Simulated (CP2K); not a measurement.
# Ta: 6 runs along one coordinate

System: Ta (Fm-3m, 1 atom in the cell).
Method: Kohn-Sham DFT of a periodic cell, LDA, GTH-PADE with UZH-TZVP basis, no spin polarisation (CP2K 2026.2).

The 6 runs differ only in the geometry, by an even scaling of the cell at fixed fractional positions. The structure derives from an entry of the Crystallography Open Database.

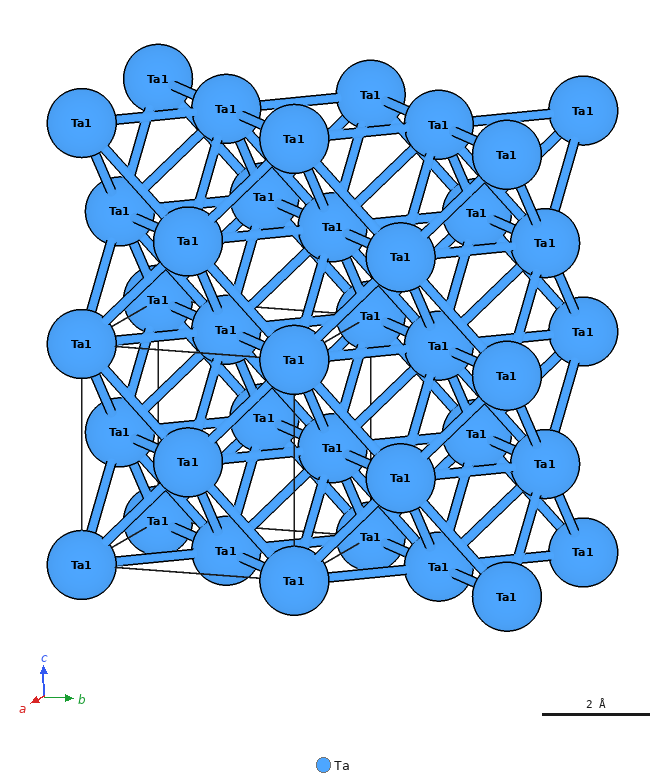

Figure 1. The structure of run 4 (ball-and-stick view of the cell 4 times as large as that of the calculation, set on its symmetry axes, repeated 1 × 2 × 2, seen slightly off an axis; atoms are numbered from 1 in the order of the input). An atom can appear more than once, as a periodic image.

**Input of run 4**
```
&GLOBAL
  PROJECT ta_eos
  RUN_TYPE ENERGY_FORCE
  PRINT_LEVEL LOW
&END GLOBAL
&FORCE_EVAL
  METHOD QS
  STRESS_TENSOR ANALYTICAL
  &DFT
    BASIS_SET_FILE_NAME BASIS_MOLOPT_UZH
    POTENTIAL_FILE_NAME GTH_POTENTIALS
    WFN_RESTART_FILE_NAME previous-RESTART.kp
    &MGRID
      CUTOFF 450
      REL_CUTOFF 60
      NGRIDS 5
    &END MGRID
    &QS
      METHOD GPW
      EPS_DEFAULT 1.0E-9
    &END QS
    &KPOINTS
      SCHEME MONKHORST-PACK 11 11 11
      GAMMA_CENTERED T
      SYMMETRY T
      SYMMETRY_BACKEND SPGLIB
    &END KPOINTS
    &SCF
      SCF_GUESS RESTART
      EPS_SCF 1.0E-6
      MAX_SCF 100
      ADDED_MOS 11
      CHOLESKY OFF
      EPS_EIGVAL 1.0E-7
      &DIAGONALIZATION ON
        ALGORITHM STANDARD
      &END DIAGONALIZATION
      &MIXING ON
        METHOD BROYDEN_MIXING
        ALPHA 0.4
        BETA 1.5
        NBUFFER 8
      &END MIXING
      &SMEAR ON
        METHOD FERMI_DIRAC
        ELECTRONIC_TEMPERATURE [K] 580.226
      &END SMEAR
    &END SCF
    &XC
      &XC_FUNCTIONAL
        &LDA_X
        &END LDA_X
        &LDA_C_PW
        &END LDA_C_PW
      &END XC_FUNCTIONAL
    &END XC
    &PRINT
      &KPOINTS ON
      &END KPOINTS
      &MULLIKEN ON
      &END MULLIKEN
      &MO ON
        ENERGIES T
        OCCUPATION_NUMBERS T
        &EACH
          QS_SCF 0
        &END EACH
        ADD_LAST NUMERIC
      &END MO
    &END PRINT
  &END DFT
  &SUBSYS
    &CELL
      A 3.0037527198 0.0000000000 0.0000000000
      B 1.5018763599 2.6013261620 0.0000000000
      C 1.5018763599 0.8671087207 2.4525538257
      PERIODIC XYZ
    &END CELL
    &COORD
      SCALED
      Ta  0.0000000000 0.0000000000 0.0000000000
    &END COORD
    &KIND Ta
      BASIS_SET TZVP-MOLOPT-PBE-GTH-q13
      POTENTIAL GTH-PADE-q13
    &END KIND
    &PRINT
      &ATOMIC_COORDINATES ON
      &END ATOMIC_COORDINATES
      &CELL ON
      &END CELL
    &END PRINT
  &END SUBSYS
  &PRINT
    &FORCES ON
    &END FORCES
    &STRESS_TENSOR ON
    &END STRESS_TENSOR
  &END PRINT
&END FORCE_EVAL
```

Command:
```bash
OMP_NUM_THREADS=1 cp2k.psmp -i ta_eos.inp -o ta_eos.out
```

Lattice vectors (Å) and fractional positions of run 4:
```
   3.003753    0.000000    0.000000
   1.501876    2.601326    0.000000
   1.501876    0.867109    2.452554
Ta  0.000000  0.000000  0.000000
```

Run 3 differs from it as follows:
```diff
-      A 3.0037527198 0.0000000000 0.0000000000
-      B 1.5018763599 2.6013261620 0.0000000000
-      C 1.5018763599 0.8671087207 2.4525538257
+      A 2.9639632305 0.0000000000 0.0000000000
+      B 1.4819816153 2.5668674535 0.0000000000
+      C 1.4819816153 0.8556224845 2.4200658437
```

**Results, with one run withheld**

| run | volume per atom (Å³) | free energy per atom, from the lowest run given (meV) | pressure (GPa) |
| --- | --- | --- | --- |
| 1 | 17.661 | 10.29 | 5.93 |
| 2 | 18.036 | 0.00 | 2.80 |
| 3 | 18.412 | ? | ? |
| 4 | 19.164 | 15.38 | −7.20 |
| 5 | 19.539 | 36.08 | −10.44 |
| 6 | 19.915 | 64.25 | −13.56 |

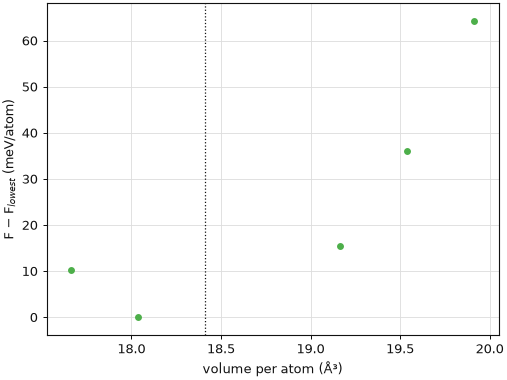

Figure 2. Free energy per atom of the runs given; the dotted line marks run 3.

What should run 3 give?

A cubic polynomial in V^(−2/3) (the Birch–Murnaghan form), fitted to the 5 runs given, misses them by at most 0.06 meV per atom. With x = V^(−2/3) − 0.14129 Å⁻², it reads F = 3.5254 − 5265.5 x + 1.148e+06 x² − 1.8743e+07 x³ (meV per atom). At run 3 it gives −2.66 meV per atom, and the run itself gives −2.72. The slope of the fit gives a pressure −dF/dV of −0.53 GPa there, and the run prints −0.51 GPa. The fit has its minimum at 18.352 Å³ per atom, where V d²F/dV² gives 162 GPa: the bulk modulus at this level, since symmetry fixes the shape and the positions.

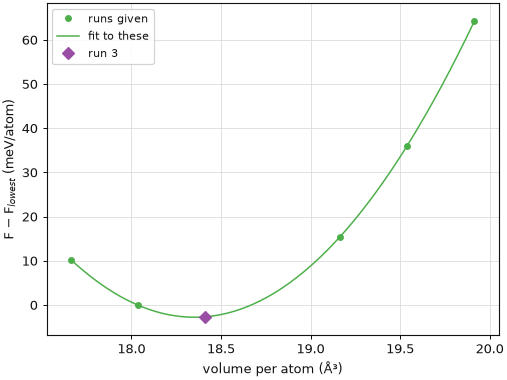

Figure 3. The fit and the withheld run.

**Some lines of the output (run 3)**
```
[...]
 CELL| Volume [angstrom^3]:                                            18.412105
 CELL_REF| Volume [angstrom^3]:                                        18.412105
                        Smear method:                                FERMI_DIRAC
  Step     Update method      Time    Convergence         Total energy    Change
  Fermi energy:                                                 0.48298514702924
  Total energy:                                               -58.40065867222387
  Total energy (extrapolated to T->0):                        -58.40046966387484
 MO| E(Fermi):            0.482985 a.u.         13.142694 eV
```

Notes: Spin–orbit coupling is left out, which matters for Ta.

Run times: 6 timed runs behind this (LDA single point) needed 55 to 72 s of wall time each (median 61 s), on one thread of Intel Xeon 6975P-C (Granite Rapids). The hosts were shared with other jobs, which can slow a run.
